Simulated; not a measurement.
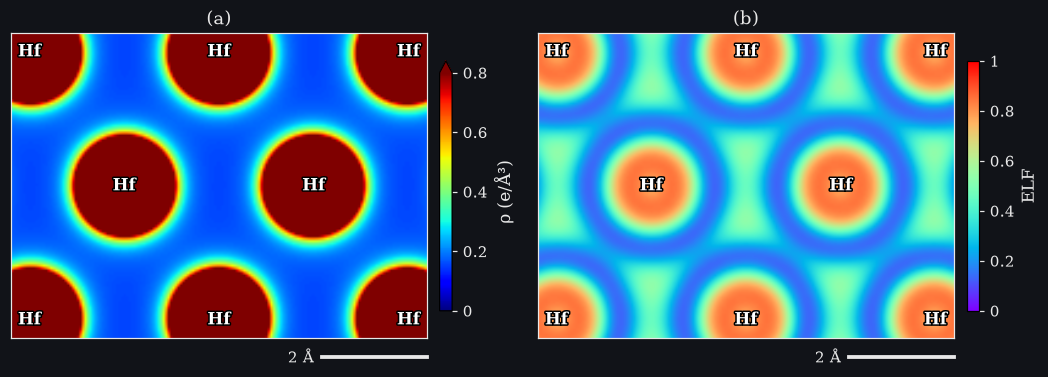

The picture shows: Hf. (a) valence pseudo-density; (b) electron localisation function on the (11̄0) plane of the conventional cell.

Space group Im-3m; computed pressure about −9 GPa in this cell.

Level of theory: Kohn-Sham DFT of a periodic cell, PBEsol, built-in PAW.

Core electrons are frozen (PAW), and the valence fields are smoothed inside the atomic spheres.

### Read the bonding off the picture.

The plane passes through Hf nuclei. Hf–Hf (3.13 Å): ρ at the midpoint is about 0.18 e/Å³; the ELF is about 0.20 at the midpoint (no localised pair shows between them). Between the atoms the lowest density in this plane is 0.15 e/Å³. The features right at Hf lie inside the PAW spheres, where the map follows smoothed inner orbitals and isn't to be read closely.

Cost: the PBEsol band structure behind this took 1.8 s of wall time on 2 threads of Arm Neoverse V1, with a peak memory of 0.3 GiB. The host was shared with other jobs. The program was a development build.
